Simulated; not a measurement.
# Nb3Te8Mo: properties of a relaxed candidate, part 2 of 3

This session takes a relaxed cell of Nb3Te8Mo and sets out to see whether it has a gap, which orbitals make up the states near it and how charge is shared, tighten the relaxation and test it by its phonons.

DFT PBE, scalar-relativistic, plane waves, PAW. Earlier steps stand in the parts before.

### Step 3. A stricter relaxation, on the response runs' mesh and smearing

Contents of input.yaml:

```yaml
crystal:
  lattice:
    - [3.645972568, 0.0, 0.0]
    - [-1.822986284, 3.1575048654, 0.0]
    - [0.0, 0.0, 29.9266765689]
  atoms:
    - { symbol: Nb, position: [0.0, 0.0, 0.7480354476] }
    - { symbol: Nb, position: [0.0, 0.0, 0.2519645524] }
    - { symbol: Nb, position: [0.0, 0.0, 0.5] }
    - { symbol: Te, position: [0.6666666667, 0.3333333333, 0.9400668017] }
    - { symbol: Te, position: [0.6666666667, 0.3333333333, 0.189671768] }
    - { symbol: Te, position: [0.6666666667, 0.3333333333, 0.4378690203] }
    - { symbol: Te, position: [0.6666666667, 0.3333333333, 0.6860327433] }
    - { symbol: Te, position: [0.3333333333, 0.6666666667, 0.810328232] }
    - { symbol: Te, position: [0.3333333333, 0.6666666667, 0.0599331983] }
    - { symbol: Te, position: [0.3333333333, 0.6666666667, 0.3139672567] }
    - { symbol: Te, position: [0.3333333333, 0.6666666667, 0.5621309797] }
    - { symbol: Mo, position: [0.0, 0.0, 0.0] }
basis:
  ecutwfc: 420
kpoints:
  mp_grid: { grid: [12, 12, 2] }
hamiltonian:
  xc: pbe
scf:
  occupations: { method: fermi_dirac, width: 0.15 }
output:
  forces: true
  stress: true
  eigenvalues: true
  write_density: true
  write_potential: true
  elf: true
  volumetric_format: npy
relax:
  adjacent_minimum: "off"
  f_tol: 0.001
  max_steps: 60
  cell: { stress_tol: 0.01 }
```

Started as:

```sh
> dft run input.yaml --threads 4 --pin off --max-ram 8192MiB --backend cpu --events-out ev --progress --plain --runs-dir out
```

Log:

```text
Warning: RAYON_NUM_THREADS=4 ignored (pool sized by the plan → 4); use --threads N
band count auto-derived: 112 (N_el = 181.0; filled up to band 91; 109 by the electrons, moments and atoms)
Engine: dft, x86_64-unknown-linux-gnu
Pseudopotentials: kind: paw
Pseudopotential: Nb, paw, valence charge 13, recommended cutoff 420 eV (normal), Nb.paw
Pseudopotential: Te, paw, valence charge 16, recommended cutoff 420 eV (normal), Te.paw
Pseudopotential: Mo, paw, valence charge 14, recommended cutoff 420 eV (normal), Mo.paw
Functional definition: PBE
  parameter kappa = 0.804
  parameter beta = 0.06672455060314922
  exchange = pbe_x(kappa = kappa, mu = beta*pi^2/3)
  correlation = pbe_c(beta = beta)
Crystal: 12 atoms, lattice volume = 344.521 Å³
Basis set: ecut = 420 eV, 6641 PW (Γ), exchange–correlation on 50×50×432 points (8 copies of the dense FFT grid, shifted against one another)
Bands: 112, of which v1, the nominal top of the filled ones, is band 91 counted from 1 (90 counted from 0)
Symmetry: 12 space group operations
Space group: P-3m1 (ITA 164), of the structure as read, at distance tolerance 7.0e-5 Å
k-points: 38 of 288
Non-local potential: Nb, projectors of the file, l = 0: 3, l = 1: 2, l = 2: 2, l = 3: 1
Non-local potential: Te, projectors of the file, l = 0: 2, l = 1: 2, l = 2: 2, l = 3: 2
Non-local potential: Mo, projectors of the file, l = 0: 3, l = 1: 2, l = 2: 2, l = 3: 1
PAW form: soft (Blöchl's): semilocal exchange-correlation on the pseudo side does not see the compensation charge
PAW one-centre angular grid: Nb, 590 points (default); XC on 64 Gauss nodes
PAW one-centre angular grid: Te, 590 points (default); XC on 64 Gauss nodes
PAW one-centre angular grid: Mo, 590 points (default); XC on 64 Gauss nodes
Initial density: superposition of atomic densities (neutral atoms: chi_scale 0, normalization atom), corrected by the library's trained network
Initial wavefunctions: pseudopotential atomic-orbital guess
Functional: x = pbe(κ = 0.804, μ = 0.2195149727645171), c = pbe(β = 0.06672455060314922)
SCF iter   1: F=—  HF=-74456.867239 eV  |F-HF|=—  |Δ(HF+E_count)|=         —  Δρ=3.36e-3  dr2=1.43e-1  ethr=1.77e-3  ⟨swp⟩=7.1  Hψ=16085  notcnv=0
preconditioner: auto → LDOS  [metal: Δε(μ)=0.023 eV  Ē_g=7.250 eV  σ=0.150 eV  W_gap=0.04  n_scr=100 (ndim 8)  ℏωp=16.6 eV  f_vac=0.070  D(μ)=7.73/eV (n_scr^D=36)  β→1.0]
SCF iter   2: F=—  HF=-74456.864730 eV  |F-HF|=—  |Δ(HF+E_count)|=   2.51e-3  Δρ=1.17e-3  dr2=9.14e-3  ethr=7.87e-5  ⟨swp⟩=2.1  Hψ=5689  notcnv=0
SCF iter   3: F=—  HF=-74456.864132 eV  |F-HF|=—  |Δ(HF+E_count)|=   5.98e-4  Δρ=4.92e-4  dr2=3.32e-3  ethr=5.05e-6  ⟨swp⟩=2.0  Hψ=7388  notcnv=0
SCF iter   4: F=—  HF=-74456.863906 eV  |F-HF|=—  |Δ(HF+E_count)|=   2.26e-4  Δρ=1.69e-4  dr2=2.64e-4  ethr=1.83e-6  ⟨swp⟩=1.8  Hψ=4311  notcnv=0
SCF iter   5: F=—  HF=-74456.863876 eV  |F-HF|=—  |Δ(HF+E_count)|=   2.98e-5  Δρ=3.73e-5  dr2=1.18e-5  ethr=1.46e-7  ⟨swp⟩=2.0  Hψ=4659  notcnv=0
SCF iter   6: F=—  HF=-74456.864066 eV  |F-HF|=—  |Δ(HF+E_count)|=   1.90e-4  Δρ=9.89e-6  dr2=4.53e-7  ethr=6.54e-9  ⟨swp⟩=2.0  Hψ=7655  notcnv=0
SCF iter   7: F=-74456.864066 eV  HF=-74456.864066 eV  |F-HF|=2.32e-8  |Δ(HF+E_count)|=   1.46e-8  Δρ=2.85e-6  dr2=4.02e-8  ethr=5.52e-11  ⟨swp⟩=12.3  Hψ=31718  notcnv=0
SCF 1 converged in 7 iterations: F = -74456.864066 eV  dr2 = 4.02e-8
relax step   1: F+E_penalty+E_count = -74456.86406608 eV  Δ(F+E_penalty+E_count) = +0.000e0 eV  max|allowed force component| = 6.294e-2 eV/Å  Δτ_max = 0.0000 Å  P = +0.108 GPa  Ω = 344.521 Å³  (7 SCF iters, dr2 threshold 1.00e-7 eV, accepted)
[... from here on, the SCF cycles and remarks between the steps are left out ...]
relax step   2: F+E_penalty+E_count = -74456.86139741 eV  Δ(F+E_penalty+E_count) = +2.669e-3 eV  max|allowed force component| = 1.185e-1 eV/Å  Δτ_max = 0.0331 Å  P = -0.193 GPa  Ω = 342.260 Å³  energy of the carried Pulay correction = +3.601e-4 eV  (6 SCF iters, dr2 threshold 2.48e-7 eV, rejected (line search))
relax step   3: F+E_penalty+E_count = -74456.86547254 eV  Δ(F+E_penalty+E_count) = -1.406e-3 eV  max|allowed force component| = 4.557e-3 eV/Å  Δτ_max = 0.0160 Å  P = -0.000 GPa  Ω = 344.159 Å³  energy of the carried Pulay correction = +5.756e-5 eV  (10 SCF iters, accepted)
relax step   4: F+E_penalty+E_count = -74456.86551933 eV  Δ(F+E_penalty+E_count) = -4.679e-5 eV  max|allowed force component| = 2.997e-3 eV/Å  Δτ_max = 0.0079 Å  P = -0.003 GPa  Ω = 344.718 Å³  energy of the carried Pulay correction = -3.122e-5 eV  (7 SCF iters, dr2 threshold 1.30e-9 eV, accepted)
relax step   5: F+E_penalty+E_count = -74456.86554087 eV  Δ(F+E_penalty+E_count) = -2.154e-5 eV  max|allowed force component| = 2.868e-3 eV/Å  Δτ_max = 0.0130 Å  P = -0.000 GPa  Ω = 345.300 Å³  energy of the carried Pulay correction = -1.235e-4 eV  (8 SCF iters, dr2 threshold 5.61e-10 eV, accepted)
relax step   6: F+E_penalty+E_count = -74456.86550675 eV  Δ(F+E_penalty+E_count) = +3.412e-5 eV  max|allowed force component| = 2.391e-3 eV/Å  Δτ_max = 0.0108 Å  P = -0.002 GPa  Ω = 345.728 Å³  energy of the carried Pulay correction = -1.913e-4 eV  (7 SCF iters, dr2 threshold 5.14e-10 eV, accepted)
relax step   7: F+E_penalty+E_count = -74456.86551302 eV  Δ(F+E_penalty+E_count) = -6.262e-6 eV  max|allowed force component| = 1.417e-3 eV/Å  Δτ_max = 0.0054 Å  P = -0.001 GPa  Ω = 345.746 Å³  energy of the carried Pulay correction = -1.941e-4 eV  (7 SCF iters, dr2 threshold 3.57e-10 eV, accepted)
relax step   8: F+E_penalty+E_count = -74456.86553657 eV  Δ(F+E_penalty+E_count) = -2.355e-5 eV  max|allowed force component| = 4.080e-4 eV/Å  Δτ_max = 0.0059 Å  P = +0.000 GPa  Ω = 345.629 Å³  energy of the carried Pulay correction = -1.756e-4 eV  (8 SCF iters, dr2 threshold 1.25e-10 eV, accepted)
relax step   9: F+E_penalty+E_count = -74456.86572480 eV  Δ(F+E_penalty+E_count) = -1.882e-4 eV  max|allowed force component| = 4.061e-4 eV/Å  Δτ_max = 0.0000 Å  P = +0.000 GPa  Ω = 345.629 Å³  stress off target by 3.18e-4 GPa  SCF on the basis re-selected at this cell (its energy is not comparable with the rows above)  (6 SCF iters)
basis re-selected at this cell: Δ(F+E_penalty+E_count) = -1.882e-4 eV, ΔP = -0.000 GPa vs the last step (what re-selecting the basis moved, of the pressure what is left beyond the Pulay correction that the steps carried, after the strain that the cell walked since its last selection, with what the two solves' SCF thresholds leave and, on support functions, any second-order correction that the steps lacked; it is no measure of the basis error at this ecutwfc). This SCF's stress stands 3.18e-4 GPa from its target on what of the cell is left free (relax.cell.stress_tol is 1.00e-2 GPa) and its largest allowed force component is 4.06e-4 eV/Å (relax.f_tol is 1.00e-3 eV/Å): within both
SCF converged after 6 iterations
Free energy (F): -74456.865725 eV
Harris-Foulkes:  -74456.865725 eV  (|F-HF|=1.46e-11)
Internal energy: -74456.301150 eV  (E = F + TS)
E sigma→0 (E₀):  -74456.583437 eV
Entropy (-TS):   -0.564575 eV (-47.048 meV/atom)
Fermi energy:    10.563157 eV
--- Per-component energies (eV) ---
  E_band       = -2587.871599
  E_kinetic    = 3063.243909
  E_local      = -16344.400112  (includes V_loc(G=0)·N_el)
  E_nonlocal   = -1976.821943
  E_hartree    = 8938.441934
  E_xc         = -1701.807368
  E_vxc        = -1697.662307  (∫ρ·V_xc dr)
  E_paw        = -49722.641475  (= ΣΔE_a)
  E_vpaw       = -3509.113444  (= ΣTr[D̂ρ^β])
  E_aug_tail   = -0.001563  (compensation charges beyond the density's cutoff)
  E_ewald      = -16712.314533
  E_smearing   = -0.564575  (= −TS)
  E_closure    = -0.000000  (closes the sum)
  Σ components = -74456.865725   (vs F -74456.865725, Δ=0.00e0)
--- Forces (eV/Å), atoms counted from 1 ---
  atom   1  Nb     0.00000000    -0.00000000     0.00006344
  atom   2  Nb    -0.00000000     0.00000000    -0.00006344
  atom   3  Nb     0.00000000     0.00000000     0.00000000
  atom   4  Te    -0.00000000    -0.00000000    -0.00040611
  atom   5  Te    -0.00000000     0.00000000     0.00004939
  atom   6  Te     0.00000000     0.00000000    -0.00023888
  atom   7  Te     0.00000000     0.00000000    -0.00000906
  atom   8  Te    -0.00000000     0.00000000    -0.00004939
  atom   9  Te     0.00000000     0.00000000     0.00040611
  atom  10  Te     0.00000000     0.00000000     0.00000906
  atom  11  Te    -0.00000000     0.00000000     0.00023888
  atom  12  Mo     0.00000000    -0.00000000     0.00000000
  max |Σ_I F_I| component: 4.63e-18 eV/Å
--- Stress (GPa, compression-positive) ---
        0.000166       0.000000       0.000000
        0.000000       0.000166      -0.000000
        0.000000      -0.000000      -0.000318
  P = ⅓ Tr σ = 0.0000 GPa (0.000 kbar)
--- Band table (eV; the first three rows and the last of 38) ---
  k-point 0: bands = ["-50.7894", "-44.7666", "-44.7625", "-44.7625", "-26.5417", "-26.5417", "-26.5322", "-26.5322", "-26.4720", "-26.4720", "-26.4660", "-26.4660", "-26.4408", "-26.4398", "-26.1939", "-26.1939", "-26.1918", "-26.1918", "-26.1914", "-26.1914", "-26.1914", "-26.1914", "-26.1893", "-26.1893", "-26.1893", "-26.1893", "-26.1455", "-26.1455", "-26.1447", "-26.1447", "-26.1431", "-26.1431", "-26.1431", "-26.1431", "-26.1415", "-26.1415", "-26.1415", "-26.1415", "-26.1259", "-26.1250", "-26.1235", "-26.1235", "-26.1214", "-26.1214", "-24.8493", "-24.8493", "-24.8374", "-20.8103", "-20.8054", "-20.8054", "-20.8021", "-20.8021", "-20.7985", "-20.7985", "-20.7985", "-20.7985", "-2.2743", "-1.9959", "-1.9505", "-1.8827", "-1.4467", "-1.2436", "-1.1704", "-1.0870", "5.1258", "5.4132", "5.5289", "5.9356", "7.6047", "7.9302", "7.9302", "8.3573", "8.3587", "8.6378", "8.6378", "8.6442", "8.6442", "8.6471", "8.6471", "9.3060", "9.6980", "9.7720", "9.7720", "10.2258", "10.4781", "10.6647", "10.6887", "10.6887", "10.6927", "10.6927", "10.6929", "10.6929", "11.5010", "11.5010", "11.7158", "11.7158", "11.7445", "11.7445", "11.7752", "11.7752", "13.8659", "13.8659", "14.2478", "14.2478", "14.2999", "14.2999", "14.3562", "14.3562", "15.4897", "15.9450", "15.9911", "16.1594"]
[... 3 lines left out ...]
--- Relaxed structure (8 steps of the walk, 7 accepted, 1 SCFs on fresh bases) ---
  F+E_penalty+E_count = -74456.86572480 eV   max|allowed force component| = 4.061e-4 eV/Å   (the final SCF, on the basis selected at the relaxed cell)
  cell:  # Å, volume = 345.6294 Å³
    - [3.6395421907488092, -2.4039558407838496e-33, 5.776171672994528e-33]
    - [-1.8197710953744046, 3.151935995333738, 5.843925054826606e-19]
    - [8.221675605886093e-33, 5.5388435636450895e-18, 30.129126449622042]
  atoms:
    - { symbol: Nb, position: [2.7784161251215013e-19, 5.556832250243008e-19, 0.7496196980887835] }
    - { symbol: Nb, position: [-2.7784161251215033e-19, -5.556832250243004e-19, 0.2503803019112162] }
    - { symbol: Nb, position: [-9.62964972193618e-35, 1.925929944387236e-34, 0.49999999999999994] }
    - { symbol: Te, position: [0.6666666666666667, 0.33333333333333337, 0.9402978683780286] }
    - { symbol: Te, position: [0.6666666666666667, 0.33333333333333337, 0.18832363255139942] }
    - { symbol: Te, position: [0.6666666666666667, 0.33333333333333337, 0.4380078083369866] }
    - { symbol: Te, position: [0.6666666666666667, 0.33333333333333337, 0.6876739065040078] }
    - { symbol: Te, position: [0.33333333333333337, 0.6666666666666667, 0.8116763674486003] }
    - { symbol: Te, position: [0.33333333333333337, 0.6666666666666667, 0.059702131621971195] }
    - { symbol: Te, position: [0.33333333333333337, 0.6666666666666667, 0.31232609349599205] }
    - { symbol: Te, position: [0.33333333333333337, 0.6666666666666667, 0.5619921916630134] }
    - { symbol: Mo, position: [-1.1292510602164977e-34, 4.780481105146049e-35, 7.585367167033086e-21] }
```

Run time: 6.1 min. Hardware: 4 threads of Intel Xeon at 2.70GHz, shared host; peak memory 1.8 GiB.

The steps of the relaxation:

```csv
step,E - E(step 1) (eV/cell),largest force component (eV/Å),pressure (GPa),volume (Å³)
1,0.0000,0.0629,0.11,344.52
2,0.0027,0.1185,-0.19,342.26
3,-0.0014,0.0046,0.00,344.16
4,-0.0015,0.0030,0.00,344.72
5,-0.0015,0.0029,0.00,345.30
6,-0.0014,0.0024,0.00,345.73
7,-0.0014,0.0014,0.00,345.75
8,-0.0015,0.0004,0.00,345.63
9,-0.0017,0.0004,0.00,345.63
```

Step 1 is the start. Step 9 repeats the geometry before it on a plane-wave basis chosen anew for that cell, so its energy need not be comparable with the rows above. Step 2 was tried and not accepted.

|  | before | after | change |
| --- | --- | --- | --- |
| a (Å) | 3.646 | 3.640 | -0.2 % |
| b (Å) | 3.646 | 3.640 | -0.2 % |
| c (Å) | 29.927 | 30.129 | +0.7 % |
| volume (Å³/atom) | 28.71 | 28.80 | +0.3 % |
| shortest distance (Å) | 2.766 | 2.766 | 0.0 % |
| space group (0.01 Å) | P-3m1 | P-3m1 | same |

Forces and stress were held to the start's 12 operations: a distortion of lower symmetry was not tested.

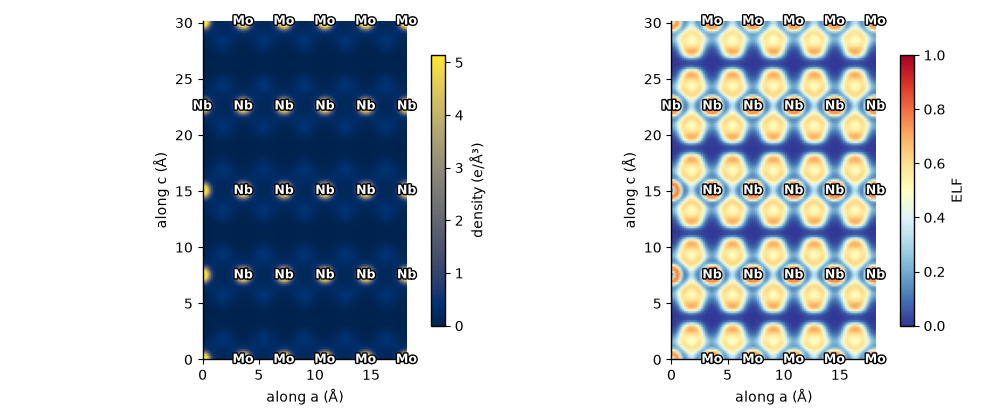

Density (left) and ELF (right) in a lattice plane of the grid's cell (edges 3.64 and 30.13 Å, at 0.000 of the third edge), which holds Nb and Mo. Only atoms in the plane are labelled; the density scale stops at 5.14 e/Å³. Both are smooth fields of the valence electrons: close to the nuclei they are not physical.

The highest ELF values outside the cores: 0.83 beside Te, off the lines to its neighbours, 1.4 Å from Te; 0.64 on the Te–Nb line, 1.2 Å from Te; 0.61 on the Te–Mo line, 1.3 Å from Te.

### Step 4. Phonon dispersion

Contents of input.yaml:

```yaml
crystal:
  lattice:
    - [3.6395421907, 0.0, 0.0]
    - [-1.8197710954, 3.1519359953, 0.0]
    - [0.0, 0.0, 30.1291264496]
  atoms:
    - { symbol: Nb, position: [0.0, 0.0, 0.7496196981] }
    - { symbol: Nb, position: [0.0, 0.0, 0.2503803019] }
    - { symbol: Nb, position: [0.0, 0.0, 0.5] }
    - { symbol: Te, position: [0.6666666667, 0.3333333333, 0.9402978684] }
    - { symbol: Te, position: [0.6666666667, 0.3333333333, 0.1883236326] }
    - { symbol: Te, position: [0.6666666667, 0.3333333333, 0.4380078083] }
    - { symbol: Te, position: [0.6666666667, 0.3333333333, 0.6876739065] }
    - { symbol: Te, position: [0.3333333333, 0.6666666667, 0.8116763674] }
    - { symbol: Te, position: [0.3333333333, 0.6666666667, 0.0597021316] }
    - { symbol: Te, position: [0.3333333333, 0.6666666667, 0.3123260935] }
    - { symbol: Te, position: [0.3333333333, 0.6666666667, 0.5619921917] }
    - { symbol: Mo, position: [0.0, 0.0, 0.0] }
basis:
  ecutwfc: 420
kpoints:
  mp_grid: { grid: [12, 12, 2] }
hamiltonian:
  xc: pbe
scf:
  occupations: { method: fermi_dirac, width: 0.15 }
output:
  eigenvalues: true
phonons:
  method: dfpt
  qmesh: [2, 2, 1]
  temperatures: { t_max: 1000, t_step: 100 }
  qpath:
    path:
      - [[0.0, 0.0, 0.0], [0.5, 0.0, 0.0], [0.33333333, 0.33333333, 0.0], [0.0, 0.0, 0.0], [0.0, 0.0, 0.5], [0.5, 0.0, 0.5], [0.33333333, 0.33333333, 0.5], [0.0, 0.0, 0.5]]
      - [[0.5, 0.0, 0.5], [0.5, 0.0, 0.0]]
      - [[0.33333333, 0.33333333, 0.5], [0.33333333, 0.33333333, 0.0]]
    npoints: 8
```

Started as:

```sh
> dft run input.yaml --threads 4 --pin off --max-ram 8192MiB --backend cpu --events-out ev --progress --plain --runs-dir out
```

Log:

```text
Warning: RAYON_NUM_THREADS=4 ignored (pool sized by the plan → 4); use --threads N
band count auto-derived: 112 (N_el = 181.0; filled up to band 91; 109 by the electrons, moments and atoms)
[... 10 set-up lines as earlier in the session ...]
Crystal: 12 atoms, lattice volume = 345.629 Å³
Basis set: ecut = 420 eV, 6641 PW (Γ), exchange–correlation on 50×50×432 points (8 copies of the dense FFT grid, shifted against one another)
Bands: 112, of which v1, the nominal top of the filled ones, is band 91 counted from 1 (90 counted from 0)
[... 1 set-up line as earlier in the session ...]
k-points: 38 of 288
[... 10 set-up lines as earlier in the session ...]
SCF iter   1: F=—  HF=-74456.868750 eV  |F-HF|=—  |Δ(HF+E_count)|=         —  Δρ=3.31e-3  dr2=1.36e-1  ethr=1.77e-3  ⟨swp⟩=7.0  Hψ=16053  notcnv=0
preconditioner: auto → LDOS  [metal: Δε(μ)=0.028 eV  Ē_g=7.246 eV  σ=0.150 eV  W_gap=0.05  n_scr=100 (ndim 8)  ℏωp=16.6 eV  f_vac=0.075  D(μ)=7.78/eV (n_scr^D=36)  β→1.0]
SCF iter   2: F=—  HF=-74456.866331 eV  |F-HF|=—  |Δ(HF+E_count)|=   2.42e-3  Δρ=1.16e-3  dr2=8.78e-3  ethr=7.49e-5  ⟨swp⟩=2.1  Hψ=5800  notcnv=0
SCF iter   3: F=—  HF=-74456.865765 eV  |F-HF|=—  |Δ(HF+E_count)|=   5.67e-4  Δρ=4.79e-4  dr2=3.17e-3  ethr=4.85e-6  ⟨swp⟩=2.0  Hψ=7390  notcnv=0
SCF iter   4: F=—  HF=-74456.865551 eV  |F-HF|=—  |Δ(HF+E_count)|=   2.14e-4  Δρ=1.65e-4  dr2=2.38e-4  ethr=1.75e-6  ⟨swp⟩=1.8  Hψ=4344  notcnv=0
SCF iter   5: F=—  HF=-74456.865518 eV  |F-HF|=—  |Δ(HF+E_count)|=   3.30e-5  Δρ=3.66e-5  dr2=1.06e-5  ethr=1.31e-7  ⟨swp⟩=2.0  Hψ=4697  notcnv=0
SCF iter   6: F=—  HF=-74456.865725 eV  |F-HF|=—  |Δ(HF+E_count)|=   2.07e-4  Δρ=1.02e-5  dr2=4.99e-7  ethr=5.88e-9  ⟨swp⟩=2.0  Hψ=7636  notcnv=0
SCF iter   7: F=—  HF=-74456.865725 eV  |F-HF|=—  |Δ(HF+E_count)|=   1.28e-8  Δρ=3.04e-6  dr2=4.76e-8  ethr=2.75e-10  ⟨swp⟩=2.0  Hψ=7769  notcnv=0
SCF iter   8: F=—  HF=-74456.865725 eV  |F-HF|=—  |Δ(HF+E_count)|=   2.75e-9  Δρ=6.61e-7  dr2=2.04e-9  ethr=2.63e-11  ⟨swp⟩=2.0  Hψ=5955  notcnv=0
SCF iter   9: F=—  HF=-74456.865725 eV  |F-HF|=—  |Δ(HF+E_count)|=  1.89e-10  Δρ=2.10e-7  dr2=2.35e-10  ethr=1.13e-12  ⟨swp⟩=2.0  Hψ=6622  notcnv=0
SCF iter  10: F=—  HF=-74456.865725 eV  |F-HF|=—  |Δ(HF+E_count)|=  1.46e-11  Δρ=7.28e-8  dr2=2.37e-11  ethr=1.00e-12  ⟨swp⟩=1.0  Hψ=4256  notcnv=0
SCF iter  11: F=-74456.865725 eV  HF=-74456.865725 eV  |F-HF|=1.46e-11  |Δ(HF+E_count)|=  2.91e-11  Δρ=1.78e-8  dr2=1.07e-12  ethr=1.00e-12  ⟨swp⟩=7.6  Hψ=18943  notcnv=0
SCF 1 converged in 11 iterations: F = -74456.865725 eV  dr2 = 1.07e-12
phonons: the bands overlap, so this run is a metal and interpolates without the dipole-dipole term. If the crystal is really an insulator or semiconductor, its LO-TO splitting is missing
NSCF: frozen V_eff on 38 k-points
NSCF: frozen V_eff on 86 k-points
DFPT response loops at q = (0, 0, 0) (fractional): preconditioner auto → Kerker (q_TF=auto, 2.449 Å⁻¹) (partly filled bands, converged f_vac=0.078); β = 1.00, the filter's whole step (`scf.mixing.beta` (0.50) is not read by the response loops under this deck's `scf.mixing.preconditioner`; to damp them name `kerker` or `kerker_dos`, under which they read `scf.mixing.beta`, and type it under 1.00, their step now; both keys bind the ground state too); Broyden in place of MSR1
the response loops of the zone centre start from zero, take more passes and end by a threshold: the memory limit or budget leaves too little room for the subspace of the ground state's own states beside the solves, or none could be made (phonons.method)
NSCF: frozen V_eff on 172 k-points
DFPT response loops at q = (0, -0.5, 0) (fractional): mixed as the last ones told, above
phonons.qmesh, q = [0.0000, -0.5000, 0.0000]: its response loops start from zero, take more passes and end by a threshold: the memory limit or budget leaves too little room for the subspace of the ground state's own states beside the solves, or none could be made (phonons.method)
```

Wall time 74 min (4 threads of Intel Xeon at 2.70GHz, shared host).

It was stopped at the time limit.

(Continued in part 3 of 3.)
